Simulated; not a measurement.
**C4H7N: trial inputs and their diagnosis**

Aim: try 3 inputs for C4H7N as typed, read how each ends, and find what has to change.

Computed with an electronic-structure code, Gaussian basis. Level: the settings change from run to run.

### Step 1. The molecule

An earlier PBE0-D4 in a triple-zeta def2 set relaxation fixed the geometry.

SMILES `CC(C)C#N`, 12 atoms, charge 0, spin multiplicity 1.

Atoms are counted from 1 here; the program's logs count them from 0.

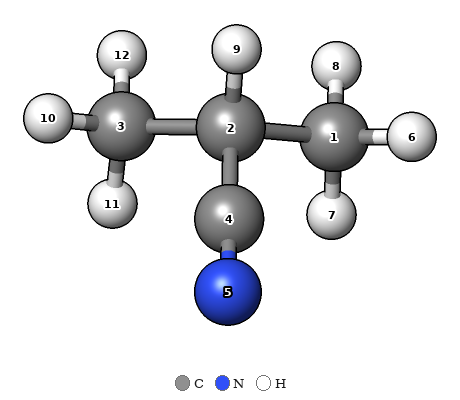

The geometry (carbon grey, nitrogen blue, hydrogen white); atoms are numbered from 1 in the order of the file.

Coordinates:

```mol
C4H7N
  3D, bonds by distance, orders not assigned

 12 11  0  0  0  0  0  0  0  0999 V2000
   -1.2601   -0.3981    0.2803 C   0  0
    0.0522    0.3828    0.2382 C   0  0
    1.2575   -0.5249   -0.0001 C   0  0
   -0.0093    1.4238   -0.7842 C   0  0
   -0.0595    2.2321   -1.6005 N   0  0
   -2.1094    0.2610    0.4636 H   0  0
   -1.4281   -0.9177   -0.6650 H   0  0
   -1.2183   -1.1413    1.0787 H   0  0
    0.1848    0.9000    1.1954 H   0  0
    2.1874    0.0445   -0.0152 H   0  0
    1.1613   -1.0484   -0.9533 H   0  0
    1.3185   -1.2690    0.7963 H   0  0
  1  2  8  0
  2  3  8  0
  2  4  8  0
  4  5  8  0
  1  6  8  0
  1  7  8  0
  1  8  8  0
  2  9  8  0
  3 10  8  0
  3 11  8  0
  3 12  8  0
M  END
```

### Step 2. Attempt 1

Contents of in.yaml:

```yaml
crystal:
  periodic: [false, false, false]
  atoms:
    - {symbol: C, position_ang: [-2.772135, -0.875741, 0.616596]}
    - {symbol: C, position_ang: [0.114787, 0.842255, 0.524110]}
    - {symbol: C, position_ang: [2.766406, -1.154815, -0.000309]}
    - {symbol: C, position_ang: [-0.020454, 3.132276, -1.725306]}
    - {symbol: N, position_ang: [-0.131006, 4.910627, -3.521156]}
    - {symbol: H, position_ang: [-4.640691, 0.574176, 1.019939]}
    - {symbol: H, position_ang: [-3.141716, -2.019015, -1.462981]}
    - {symbol: H, position_ang: [-2.680270, -2.510922, 2.373211]}
    - {symbol: H, position_ang: [0.406668, 1.980065, 2.629795]}
    - {symbol: H, position_ang: [4.812375, 0.097917, -0.033432]}
    - {symbol: H, position_ang: [2.554940, -2.306423, -2.097304]}
    - {symbol: H, position_ang: [2.900716, -2.791834, 1.751857]}
basis:
  gaussian: {orbitals: x2c-TZVPPall, point_charges: [{charge: -1.00, position_ang: [6.947, -0.410, -0.476]}]}
hamiltonian: {xc: {name: PBE-QIDH}}
scf: {lower_state_search: light}
```

The run is started by

```sh
> dft run in.yaml --threads 4 --pin off --events-out ev --progress --plain --max-ram 10444MiB
```

The program printed:

```text
Functional definition: PBE-QIDH
  name "PBE-QIDH"
  cite "Brémond, Sancho-García, Pérez-Jiménez & Adamo, J. Chem. Phys. 141, 031101 (2014) doi:10.1063/1.4890314"
  cite "Perdew, Burke & Ernzerhof, Phys. Rev. Lett. 77, 3865 (1996) doi:10.1103/PhysRevLett.77.3865"
  parameter a = 3^(-1/3)
  parameter c = 1/3
  exchange = (1 - a)*pbe_x + a*exact_x
  correlation = (1 - c)*pbe_c + c*(mp2_os + mp2_ss)
1436 factors; integrals over basis functions are off by at most 1.1e-3 eV
mean field evaluation 1: about -5616.0668 eV, gradient 1.1e2 eV
mean field evaluation 2: about -5616.1522 eV, gradient 1.1e2 eV
mean field evaluation 4: about -5483.6553 eV, gradient 1.8e2 eV
mean field evaluation 8: about -5670.4424 eV, gradient 1.0e1 eV
mean field evaluation 16: about -5674.1928 eV, gradient 2.8e0 eV
mean field evaluation 32: about -5674.3938 eV, gradient 4.6e-4 eV
mean field evaluation 64: about -5674.3816 eV, gradient 4.9e-1 eV
mean field evaluation 96: about -5674.3716 eV, gradient 3.5e-1 eV
mean field evaluation 128: about -5644.5242 eV, gradient 5.8e1 eV
mean field evaluation 160: about -5657.0811 eV, gradient 3.5e1 eV
mean field -5674.39380942 eV, -208.5301262539 hartree, gradient 2.3e-6 eV, S^2 0.000000; 6 other end points of the search recorded, 0 dependent functions left out; unrestricted orbitals would lower it
5 core orbitals not correlated: weight in the atoms' cores, before any rotation towards them, 1.000 or more for the frozen orbitals, at most 0.000 for the correlated occupied ones
reference -5674.39383026 eV, -208.5301270197 hartree; 14, 14 occupied and 234, 234 virtual orbitals, 1436 factors
second order -39.18010538 eV of doubles, -0.00000000 eV of singles
Total energy: -5687.45386538 eV, -209.0100744582 hartree
Relativity: scalar
```

Wall time 17 s (4 threads of Intel Xeon Platinum 8488C, shared host).

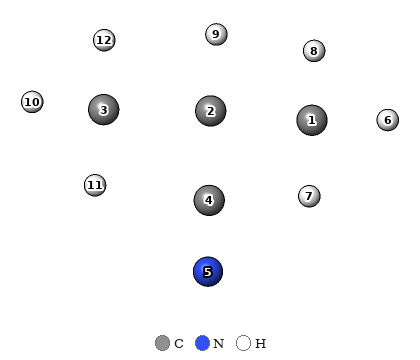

The geometry of this input.

Diagnosis: The run converged, but a converged run isn't a right one. The geometry is stretched to more than twice its size. The shortest distance is 2.40 Å (C3–H10), against 1.09 Å in the relaxed molecule. Its energy is no property of the relaxed molecule. To mend it, use the relaxed coordinates, and remove the point charge.

### Step 3. Attempt 2

Contents of in.yaml:

```yaml
crystal:
  periodic: [false, false, false]
  atoms:
    - {symbol: C, position_ang: [-1.260061, -0.398064, 0.280271]}
    - {symbol: C, position_ang: [0.052176, 0.382843, 0.238232]}
    - {symbol: C, position_ang: [1.257457, -0.524916, -0.000141]}
    - {symbol: C, position_ang: [-0.009297, 1.423762, -0.784230]}
    - {symbol: N, position_ang: [-0.059548, 2.232103, -1.600525]}
    - {symbol: H, position_ang: [-2.109405, 0.260989, 0.463608]}
    - {symbol: H, position_ang: [-1.428053, -0.917734, -0.664992]}
    - {symbol: H, position_ang: [-1.218304, -1.141328, 1.078732]}
    - {symbol: H, position_ang: [0.184849, 0.900030, 1.195361]}
    - {symbol: H, position_ang: [2.187443, 0.044508, -0.015196]}
    - {symbol: H, position_ang: [1.161336, -1.048374, -0.953320]}
    - {symbol: H, position_ang: [1.318507, -1.269016, 0.796298]}
basis:
  gaussian: {orbitals: x2c-TZVPPall, point_charges: [{charge: 1.00, position_ang: [6.075, -0.082, 0.764]}]}
hamiltonian: {xc: {name: wB97X-D}}
output: {forces: true}
```

Same command.

The program printed:

```text
Error: YAML parse error: error: line 18 column 19: hamiltonian.xc: no functional is named "wB97X-D"; the names, which are not case-sensitive, are SVWN5, SPW92, PBE, PBE0, PBEsol, revPBE, revPBE0, RPBE, rPW86-PBE, HSE06, wPBEh, LC-wPBE, HISS, HF, BLYP, B3LYP, B3LYP5, BHLYP, CAM-B3LYP, r2SCAN, r2SCANh, r2SCAN0, r2SCAN50, B97, wB97, wB97X, wB97X-V, B97M-V, wB97M-V, B2PLYP, B2GP-PLYP, PBE0-DH, PBE-QIDH
  --> <input>:18:19
   |
16 | basis:
17 |   gaussian: {orbitals: x2c-TZVPPall, point_charges: [{charge: 1.00, position_ang: […
18 | hamiltonian: {xc: {name: wB97X-D}}
   |                   ^ hamiltonian.xc: no functional is named "wB97X-D"; the names, which are not case-sensitive, are SVWN5, SPW92, PBE, PBE0, PBEsol, revPBE, revPBE0, RPBE, rPW86-PBE, HSE06, wPBEh, LC-wPBE, HISS, HF, BLYP, B3LYP, B3LYP5, BHLYP, CAM-B3LYP, r2SCAN, r2SCANh, r2SCAN0, r2SCAN50, B97, wB97, wB97X, wB97X-V, B97M-V, wB97M-V, B2PLYP, B2GP-PLYP, PBE0-DH, PBE-QIDH
19 | output: {forces: true}
   |
```

It took 0.05 s on 4 threads of Intel Xeon Platinum 8488C, shared host.

**Diagnosis.** Refused before any calculation. The method's name isn't one that the program takes here. To mend it, name a functional that the program knows, and remove the point charge.

### Step 4. Attempt 3

Contents of in.yaml:

```yaml
crystal:
  periodic: [false, false, false]
  atoms:
    - {symbol: C, position_ang: [-1.260061, -0.398064, 0.280271]}
    - {symbol: C, position_ang: [0.052176, 0.382843, 0.238232]}
    - {symbol: C, position_ang: [1.257457, -0.524916, -0.000141]}
    - {symbol: C, position_ang: [-0.009297, 1.423762, -0.784230]}
    - {symbol: N, position_ang: [-0.059548, 2.232103, -1.600525]}
    - {symbol: H, position_ang: [-2.109405, 0.260989, 0.463608]}
    - {symbol: H, position_ang: [-1.428053, -0.917734, -0.664992]}
    - {symbol: H, position_ang: [-1.218304, -1.141328, 1.078732]}
    - {symbol: H, position_ang: [0.184849, 0.900030, 1.195361]}
    - {symbol: H, position_ang: [2.187443, 0.044508, -0.015196]}
    - {symbol: H, position_ang: [1.161336, -1.048374, -0.953320]}
    - {symbol: H, position_ang: [1.318507, -1.269016, 0.796298]}
basis:
  gaussian: {orbitals: cc-pVTZ-PP}
hamiltonian: {xc: {name: SPW92}}
accuracy: high
output: {forces: true}
```

The command is unchanged.

The program printed:

```text
Functional definition: SPW92
  name "SPW92"
  cite "Dirac, Proc. Camb. Phil. Soc. 26, 376 (1930) doi:10.1017/S0305004100016108"
  cite "Slater, Phys. Rev. 81, 385 (1951) doi:10.1103/PhysRev.81.385"
  cite "Perdew & Wang, Phys. Rev. B 45, 13244 (1992) doi:10.1103/PhysRevB.45.13244"
  exchange = slater_x
  correlation = pw_c
Error: <dir> the basis set cc-pVTZ-PP has no functions for C
```

It took 0.05 s on 4 threads of Intel Xeon Platinum 8488C, shared host.

What is wrong: Refused before any calculation. The basis set is misnamed or doesn't suit the job. To mend it, name an orbital basis set that the library holds for every element here.

### Step 5. Summary

| attempt | level | ended | cause | time |
| --- | --- | --- | --- | --- |
| 1 | PBE-QIDH/x2c-TZVPPall | converged | the geometry is stretched to more than twice its size | 17 s |
| 2 | wB97X-D/x2c-TZVPPall | refused | the method's name isn't one that the program takes here | 0.05 s |
| 3 | SPW92/cc-pVTZ-PP | refused | the basis set is misnamed or doesn't suit the job | 0.05 s |

1 converged, 2 refused. A refusal costs next to no computing time. The dangerous case is the input that converges on a wrong geometry, charge, spin, basis or grid: often only a look at the input shows it.
